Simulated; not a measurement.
# C₂H₃F₃Se: one molecule under many settings

How do the results and run time of C₂H₃F₃Se respond when the settings are drawn wide?

Method: the settings change from run to run; program: unnamed code, Gaussian basis.

## (1) The geometry

The geometry comes from an earlier relaxation with PBE0-D4 in a triple-zeta def2 set; it is a stationary point, not always the lowest conformer.

SMILES `C[Se]C(F)(F)F`, 9 atoms, charge 0, spin multiplicity 1.

Atoms are counted from 1 here; the program's logs count them from 0.

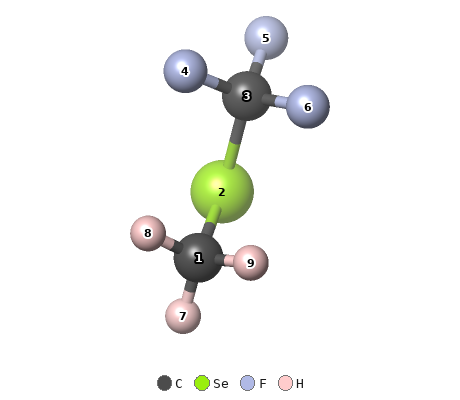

The geometry (carbon dark grey, selenium green, fluorine light blue, hydrogen pink); atoms are numbered from 1 in the order of the file.

## (2) revPBE/pcseg-2

Set apart from the defaults: charge -1, multiplicity 2, density fitting with cc-pVTZ-jkfit.

File in.yaml:

```yaml
crystal:
  periodic: [false, false, false]
  atoms:
    - {symbol: C, position_ang: [-0.293678, -1.171249, 0.841627]}
    - {symbol: Se, position_ang: [1.297726, -0.376832, 0.063964]}
    - {symbol: C, position_ang: [0.360620, 1.096955, -0.808731]}
    - {symbol: F, position_ang: [-0.543893, 0.675747, -1.696691]}
    - {symbol: F, position_ang: [1.251959, 1.847901, -1.452382]}
    - {symbol: F, position_ang: [-0.288624, 1.877651, 0.059084]}
    - {symbol: H, position_ang: [0.050953, -2.043638, 1.395240]}
    - {symbol: H, position_ang: [-0.978960, -1.483432, 0.056887]}
    - {symbol: H, position_ang: [-0.767704, -0.469404, 1.524002]}
basis:
  gaussian: {orbitals: pcseg-2, fitting: {mean_field: cc-pVTZ-jkfit}}
total_charge: -1
magnetization: {spin_polarized: true, initial_magnetization: 1}
hamiltonian: {xc: {name: revPBE}}
output: {forces: true}
```

Launch:

```
$ dft run in.yaml --threads 4 --pin off --events-out ev --progress --plain --max-ram 10444MiB
```

Log (excerpt; [...] marks lines left out):

```text
Functional definition: revPBE
  name "revPBE"
  cite "Zhang & Yang, Phys. Rev. Lett. 80, 890 (1998) doi:10.1103/PhysRevLett.80.890"
  cite "Perdew, Burke & Ernzerhof, Phys. Rev. Lett. 77, 3865 (1996) doi:10.1103/PhysRevLett.77.3865"
[...]
692 factors; integrals over basis functions are off by at most 7.6e-1 eV
[...]
mean field -75618.98082343 eV, -2778.9462888749 hartree, gradient 2.3e-5 eV, S^2 0.751092; 3 other end points of the search recorded, 0 dependent functions left out
[...]
reference -75618.98087369 eV, -2778.9462907219 hartree; 39, 38 occupied and 196, 197 virtual orbitals, 692 factors
Total energy: -75618.98087369 eV, -2778.9462907219 hartree
Atom 0 at    -0.293678    -1.171249     0.841627 Å, force    -1.055131    -0.207645     0.299074 eV/Å
Atom 1 at     1.297726    -0.376832     0.063964 Å, force     3.400923    -0.809069     0.056740 eV/Å
Atom 2 at     0.360620     1.096955    -0.808731 Å, force     0.113366    -1.606090     1.084329 eV/Å
Atom 3 at    -0.543893     0.675747    -1.696691 Å, force    -1.470079    -0.139315    -1.709513 eV/Å
Atom 4 at     1.251959     1.847901    -1.452382 Å, force     0.943582     1.173656    -0.940883 eV/Å
Atom 5 at    -0.288624     1.877651     0.059084 Å, force    -1.075665     1.716020     0.999487 eV/Å
Atom 6 at     0.050953    -2.043638     1.395240 Å, force     0.166519    -0.136568     0.068462 eV/Å
Atom 7 at    -0.978960    -1.483432     0.056887 Å, force    -0.564839    -0.256556    -0.306921 eV/Å
Atom 8 at    -0.767704    -0.469404     1.524002 Å, force    -0.458676     0.265566     0.449225 eV/Å
Dipole moment:     0.099615     0.895810    -0.629931 e Å
```

Run time: 5.5 s. Hardware: 4 threads of Arm Neoverse V2, shared host.

Largest force 3.496 eV/Å, ⟨S²⟩ 0.751.

## (3) B2GP-PLYP/6-31G

Edit in.yaml of step 2 so:

```diff
@@ -13,6 +13,4 @@
 basis:
-  gaussian: {orbitals: pcseg-2, fitting: {mean_field: cc-pVTZ-jkfit}}
-total_charge: -1
-magnetization: {spin_polarized: true, initial_magnetization: 1}
-hamiltonian: {xc: {name: revPBE}}
+  gaussian: {orbitals: 6-31G}
+hamiltonian: {xc: {name: B2GP-PLYP}}
 output: {forces: true}
```

Launched as before.

Log (excerpt; [...] marks lines left out):

```text
Functional definition: B2GP-PLYP
  name "B2GP-PLYP"
  cite "Karton, Tarnopolsky, Lamère, Schatz & Martin, J. Phys. Chem. A 112, 12868 (2008) doi:10.1021/jp801805p"
  cite "Becke, Phys. Rev. A 38, 3098 (1988) doi:10.1103/PhysRevA.38.3098"
  cite "Lee, Yang & Parr, Phys. Rev. B 37, 785 (1988) doi:10.1103/PhysRevB.37.785"
[...]
825 factors; integrals over basis functions are off by at most 3.1e-4 eV
[...]
mean field -75573.13405866 eV, -2777.2614513456 hartree, gradient 1.3e-6 eV, S^2 0.000000; 0 other end points of the search recorded, 0 dependent functions left out
14 core orbitals not correlated: weight in the atoms' cores, before any rotation towards them, 1.000 or more for the frozen orbitals, at most 0.000 for the correlated occupied ones
reference -75573.13414308 eV, -2777.2614544482 hartree; 24, 24 occupied and 42, 42 virtual orbitals, 825 factors
second order -23.22908667 eV of doubles, -0.00000000 eV of singles
[...]
Total energy: -75581.49661429 eV, -2777.5687695966 hartree
Atom 0 at    -0.293678    -1.171249     0.841627 Å, force    -0.581721    -0.299055     0.290112 eV/Å
Atom 1 at     1.297726    -0.376832     0.063964 Å, force     1.023868    -0.061890    -0.106963 eV/Å
Atom 2 at     0.360620     1.096955    -0.808731 Å, force     1.010600    -1.594915     0.944715 eV/Å
Atom 3 at    -0.543893     0.675747    -1.696691 Å, force    -1.819109    -0.981402    -1.776524 eV/Å
Atom 4 at     1.251959     1.847901    -1.452382 Å, force     1.857690     1.509264    -1.303359 eV/Å
Atom 5 at    -0.288624     1.877651     0.059084 Å, force    -1.289108     1.511457     1.865329 eV/Å
Atom 6 at     0.050953    -2.043638     1.395240 Å, force    -0.076266    -0.028473     0.030057 eV/Å
Atom 7 at    -0.978960    -1.483432     0.056887 Å, force    -0.058968    -0.008342     0.056174 eV/Å
Atom 8 at    -0.767704    -0.469404     1.524002 Å, force    -0.066986    -0.046645     0.000459 eV/Å
Dipole moment:    -0.128997    -0.421657     0.307946 e Å
```

Run time: 2.6 s. Hardware: 4 threads of Arm Neoverse V2, shared host.

Largest force 2.725 eV/Å, dipole 2.58 D.

## (4) r2SCAN0/aug-cc-pVTZ

Set apart from the defaults: unrestricted orbitals.

Edit in.yaml of step 3 so:

```diff
@@ -13,4 +13,5 @@
 basis:
-  gaussian: {orbitals: 6-31G}
-hamiltonian: {xc: {name: B2GP-PLYP}}
+  gaussian: {orbitals: aug-cc-pVTZ}
+magnetization: {spin_polarized: true, initial_magnetization: 0}
+hamiltonian: {xc: {name: r2SCAN0}}
 output: {forces: true}
```

The command is unchanged.

Log (excerpt; [...] marks lines left out):

```text
Functional definition: r2SCAN0
  name "r2SCAN0"
  cite "Bursch, Neugebauer, Ehlert & Grimme, J. Chem. Phys. 156, 134105 (2022) doi:10.1063/5.0086040"
  cite "Furness, Kaplan, Ning, Perdew & Sun, J. Phys. Chem. Lett. 11, 8208 (2020) doi:10.1021/acs.jpclett.0c02405"
  cite "Furness, Kaplan, Ning, Perdew & Sun, J. Phys. Chem. Lett. 11, 9248 (2020) doi:10.1021/acs.jpclett.0c03077"
  parent r2scan
[...]
1693 factors; their error is unknown
[...]
mean field -75622.19410739 eV, -2779.0643748823 hartree, gradient 4.9e-5 eV, S^2 0.000000; 0 other end points of the search recorded, 0 dependent functions left out
[...]
reference -75622.19412527 eV, -2779.0643755394 hartree; 38, 38 occupied and 320, 320 virtual orbitals, 1693 factors
Total energy: -75622.19412527 eV, -2779.0643755394 hartree
Atom 0 at    -0.293678    -1.171249     0.841627 Å, force    -0.106872    -0.055951     0.054421 eV/Å
Atom 1 at     1.297726    -0.376832     0.063964 Å, force    -0.129341     0.091798    -0.042836 eV/Å
Atom 2 at     0.360620     1.096955    -0.808731 Å, force    -0.011902     0.046337    -0.029979 eV/Å
Atom 3 at    -0.543893     0.675747    -1.696691 Å, force     0.190089     0.122594     0.201229 eV/Å
Atom 4 at     1.251959     1.847901    -1.452382 Å, force    -0.232767    -0.144457     0.132546 eV/Å
Atom 5 at    -0.288624     1.877651     0.059084 Å, force     0.129690    -0.165295    -0.219046 eV/Å
Atom 6 at     0.050953    -2.043638     1.395240 Å, force    -0.056309     0.156749    -0.100996 eV/Å
Atom 7 at    -0.978960    -1.483432     0.056887 Å, force     0.126908     0.062285     0.129768 eV/Å
Atom 8 at    -0.767704    -0.469404     1.524002 Å, force     0.090504    -0.114060    -0.125109 eV/Å
Dipole moment:    -0.141133    -0.369291     0.273837 e Å
```

Wall time 22 s (4 threads of Arm Neoverse V2, shared host); peak memory 1.9 GiB.

Largest force 0.304 eV/Å, dipole 2.31 D, ⟨S²⟩ 0.000.

## (5) wB97/pcseg-2

Options: the search for lower states set to full.

Edit in.yaml of step 4 so:

```diff
@@ -13,5 +13,5 @@
 basis:
-  gaussian: {orbitals: aug-cc-pVTZ}
-magnetization: {spin_polarized: true, initial_magnetization: 0}
-hamiltonian: {xc: {name: r2SCAN0}}
+  gaussian: {orbitals: pcseg-2}
+hamiltonian: {xc: {name: wB97}}
+scf: {lower_state_search: full}
 output: {forces: true}
```

The command is unchanged.

Log (excerpt; [...] marks lines left out):

```text
Functional definition: wB97
  name "wB97"
  cite "Chai & Head-Gordon, J. Chem. Phys. 128, 084106 (2008) doi:10.1063/1.2834918"
  cite "Becke, J. Chem. Phys. 107, 8554 (1997) doi:10.1063/1.475007"
[...]
  # The coefficients of nought are those of the uniform gas.
[...]
      + integral(e_c_pw_opposite_spin*poly(b97_u_opposite, 1, cos1, cos2, cos3, cos4))
1311 factors; their error is unknown
370 factors; integrals over basis functions are off by at most 2.5e-5 eV
[...]
mean field -75631.38225646 eV, -2779.4020331328 hartree, gradient 6.7e-5 eV, S^2 0.000000; 0 other end points of the search recorded, 0 dependent functions left out
[...]
reference -75631.38224665 eV, -2779.4020327721 hartree; 38, 38 occupied and 197, 197 virtual orbitals, 1311 factors
Total energy: -75631.38224665 eV, -2779.4020327721 hartree
Atom 0 at    -0.293678    -1.171249     0.841627 Å, force     0.173187     0.076267    -0.077352 eV/Å
Atom 1 at     1.297726    -0.376832     0.063964 Å, force    -0.195076     0.047778    -0.003210 eV/Å
Atom 2 at     0.360620     1.096955    -0.808731 Å, force     0.292840    -0.513304     0.308829 eV/Å
Atom 3 at    -0.543893     0.675747    -1.696691 Å, force    -0.296953    -0.134044    -0.289734 eV/Å
Atom 4 at     1.251959     1.847901    -1.452382 Å, force     0.292206     0.279387    -0.233885 eV/Å
Atom 5 at    -0.288624     1.877651     0.059084 Å, force    -0.213430     0.255919     0.279966 eV/Å
Atom 6 at     0.050953    -2.043638     1.395240 Å, force    -0.039623     0.011447    -0.002927 eV/Å
Atom 7 at    -0.978960    -1.483432     0.056887 Å, force    -0.004003     0.001197     0.027652 eV/Å
Atom 8 at    -0.767704    -0.469404     1.524002 Å, force    -0.009147    -0.024648    -0.009340 eV/Å
Dipole moment:    -0.126651    -0.380276     0.279257 e Å
```

It took 6.5 s on 4 threads of Arm Neoverse V2, shared host.

Largest force 0.667 eV/Å, dipole 2.35 D.

## (6) PBE0-DH/cc-pVTZ

This run has charge -1, multiplicity 2, atoms shaken by 0.03 Å, finite nuclei.

File in.yaml:

```yaml
crystal:
  periodic: [false, false, false]
  atoms:
    - {symbol: C, position_ang: [-0.284855, -1.183055, 0.876878]}
    - {symbol: Se, position_ang: [1.249182, -0.373265, 0.116461]}
    - {symbol: C, position_ang: [0.372417, 1.069936, -0.801286]}
    - {symbol: F, position_ang: [-0.475277, 0.688276, -1.674850]}
    - {symbol: F, position_ang: [1.263837, 1.894517, -1.396935]}
    - {symbol: F, position_ang: [-0.331035, 1.902885, -0.003368]}
    - {symbol: H, position_ang: [0.069917, -2.028112, 1.349046]}
    - {symbol: H, position_ang: [-0.940714, -1.490871, 0.027900]}
    - {symbol: H, position_ang: [-0.765504, -0.474511, 1.493448]}
basis:
  gaussian: {orbitals: cc-pVTZ, nuclear_model: gaussian}
total_charge: -1
magnetization: {spin_polarized: true, initial_magnetization: 1}
hamiltonian: {xc: {name: PBE0-DH}}
```

Launched as before.

Log (excerpt; [...] marks lines left out):

```text
Functional definition: PBE0-DH
  name "PBE0-DH"
  cite "Brémond & Adamo, J. Chem. Phys. 135, 024106 (2011) doi:10.1063/1.3604569"
  cite "Perdew, Burke & Ernzerhof, Phys. Rev. Lett. 77, 3865 (1996) doi:10.1103/PhysRevLett.77.3865"
[...]
1441 factors; integrals over basis functions are off by at most 8.8e-4 eV
[...]
mean field -75599.96680031 eV, -2778.2475364136 hartree, gradient 1.6e-6 eV, S^2 0.755141; 2 other end points of the search recorded, 0 dependent functions left out
14 core orbitals not correlated: weight in the atoms' cores, before any rotation towards them, 1.000 or more for the frozen orbitals, at most 0.000 for the correlated occupied ones
reference -75599.96681644 eV, -2778.2475370060 hartree; 25, 24 occupied and 196, 197 virtual orbitals, 1441 factors
second order -43.39492162 eV of doubles, -0.00000000 eV of singles
Total energy: -75605.39118164 eV, -2778.4468787505 hartree
```

Run time: 12 s. Hardware: 4 threads of Arm Neoverse V2, shared host; peak memory 0.89 GiB.

⟨S²⟩ 0.755.

[end of part 1 of 2]
